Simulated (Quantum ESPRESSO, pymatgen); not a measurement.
# Which functional gets the lattice constants of SnTe right?

SnTe, cubic, space group Fm3̄m (No. 225); a = 6.320 Å, as measured (Russian Journal of Inorganic Chemistry 31, 729 (1986)). The cell and the atoms were relaxed at zero pressure with seven functionals in Quantum ESPRESSO.

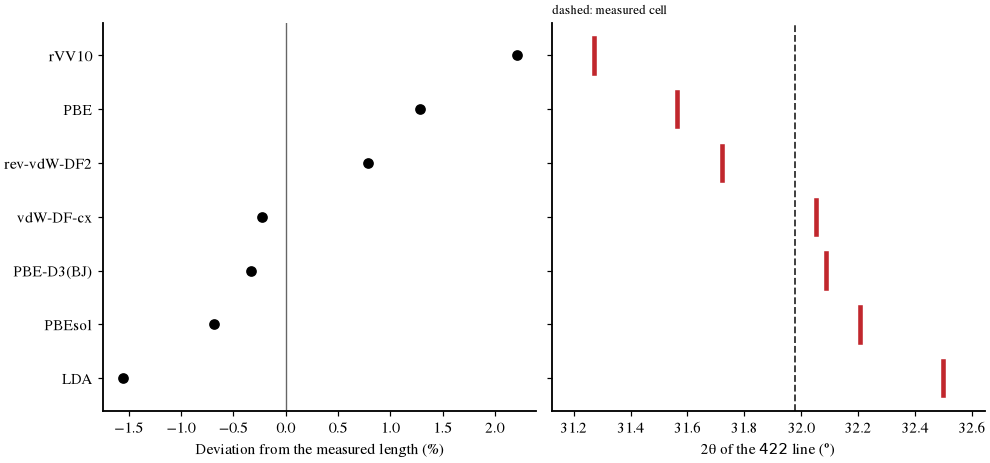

vdW-DF-cx comes closest to the measured volume (−0.7 %); LDA gives the smallest cell (−4.6 %) and rVV10 the largest (+6.8 %). LDA, PBEsol and PBE follow in their usual order: LDA binds most strongly, PBE least. The dispersion correction in PBE-D3(BJ) makes the cell's volume 4.7 % smaller than with PBE alone. In a powder pattern that matters: with Mo Kα radiation (0.7107 Å) the (422) line stands at 31.98° for the measured cell and between 31.27° and 32.50° for the computed ones, a smaller cell giving the larger angle. The computed cells leave out thermal expansion and zero-point motion, which usually make a real cell slightly larger; the temperature of the measurement isn't recorded.

```
 functional  a (Å)  volume (%)
   measured  6.320            
        LDA  6.222        −4.6
     PBEsol  6.277        −2.0
 PBE-D3(BJ)  6.299        −1.0
  vdW-DF-cx  6.306        −0.7
rev-vdW-DF2  6.370        +2.4
        PBE  6.401        +3.9
      rVV10  6.460        +6.8
```

What the underlying runs cost (SnTe), on shared hosts:

| program | run | level | atoms | k-mesh | cutoff | hardware | wall time |
| --- | --- | --- | --- | --- | --- | --- | --- |
| pymatgen | X-ray powder pattern | – | – | – | – | 4 threads of Arm Neoverse V2 | 1.6 s |
| Quantum ESPRESSO's pw.x | cell relaxation | PBE | 2 | 9×9×9 | 544.2 eV | 4 MPI ranks of Arm Neoverse V2 | 24 s |
| Quantum ESPRESSO's pw.x | cell relaxation | PBEsol | 2 | 9×9×9 | 544.2 eV | 4 MPI ranks of Arm Neoverse V2 | 21 s |
| Quantum ESPRESSO's pw.x | cell relaxation | LDA | 2 | 9×9×9 | 544.2 eV | 4 MPI ranks of Arm Neoverse V2 | 23 s |
| Quantum ESPRESSO's pw.x | cell relaxation | PBE-D3(BJ) | 2 | 9×9×9 | 544.2 eV | 4 MPI ranks of Arm Neoverse V2 | 22 s |
| Quantum ESPRESSO's pw.x | cell relaxation | vdW-DF-cx | 2 | 9×9×9 | 544.2 eV | 4 MPI ranks of Arm Neoverse V2 | 41 s |
| Quantum ESPRESSO's pw.x | cell relaxation | rVV10 | 2 | 9×9×9 | 544.2 eV | 4 MPI ranks of Arm Neoverse V2 | 41 s |
| Quantum ESPRESSO's pw.x | cell relaxation | rev-vdW-DF2 | 2 | 9×9×9 | 544.2 eV | 4 MPI ranks of Arm Neoverse V2 | 47 s |

[This study's Quantum ESPRESSO runs used version 7.5.]
